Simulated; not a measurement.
# MnIr: which moments are parallel?

MnIr (space group P4/mmm, No. 123). Collinear spins, LDA. Red arrows stand for moments up, blue ones for moments down; the arrows' direction in space is only a way to draw them. Other atoms are drawn small. Thin lines mark a cell that repeats in the calculation.

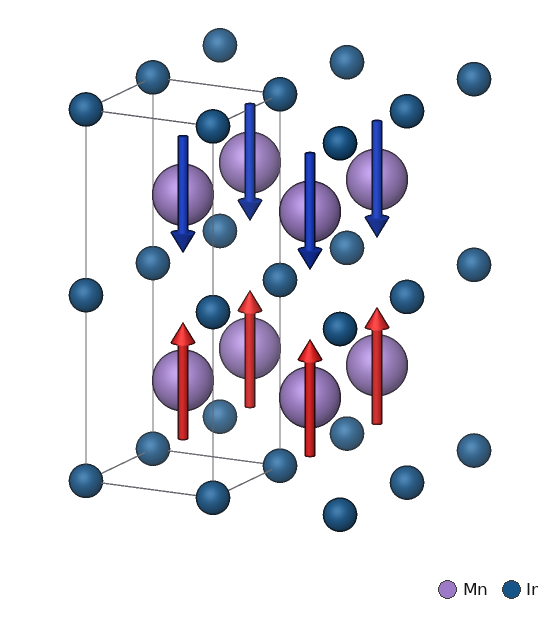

The Mn atoms carry 1.68 μB each, as the program attributes them to the atoms. Counted once each, as many moments point up as down, so the order is antiferromagnetic; the picture shows some atoms more than once. Seen from any one Mn atom, all four Mn at 2.73 Å are parallel; both Mn at 3.64 Å are antiparallel; all four Mn at 3.86 Å are parallel. Whether this order is the lowest in energy takes runs of other orders to tell.

Cost of the run (SCF, LDA, spin-polarised, MnIr, 4 atoms, k-mesh 12×12×5, cutoff 420 eV): 6.6 s of wall time on 2 threads of Arm Neoverse V1, shared host.
